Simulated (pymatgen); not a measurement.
# X-ray powder lines of SrRh₂

SrRh₂, cubic, space group Fd3̄m (No. 227), with a = 7.695 Å. This is a computed pattern, not a measured one: kinematic X-ray intensities for Co Kα radiation (1.7903 Å) from 0° to 120°, with B factors of 0.5 to 0.7 Å² and neutral spherical atoms. Lines under 2 % of the strongest are left out.

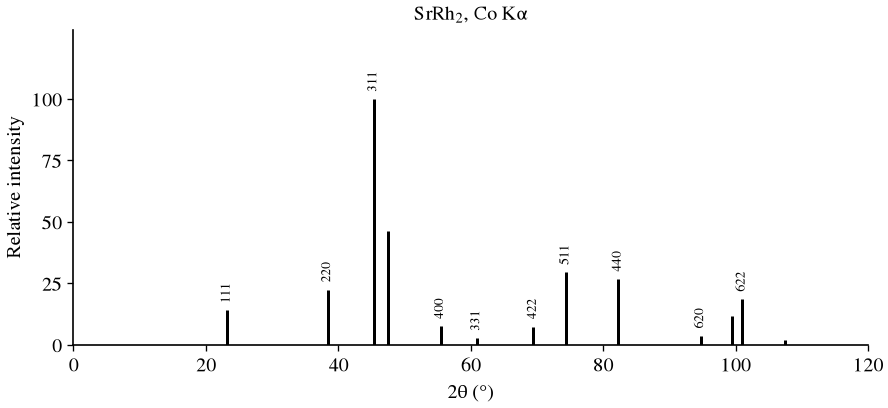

The strongest line is (311) at 2θ = 45.39°, which by Bragg's law belongs to a spacing of 2.320 Å. The next strongest, (222) at 47.53°, reaches 46 % of it. Beyond 72° no line exceeds 30 %; atomic scattering factors for X-rays fall with angle. All indices of a line are either even or odd throughout, as face centring demands.

Cost of the run (pymatgen, X-ray powder pattern, SrRh2): 1.4 s of wall time on 1 thread of Arm Neoverse V1, shared host.
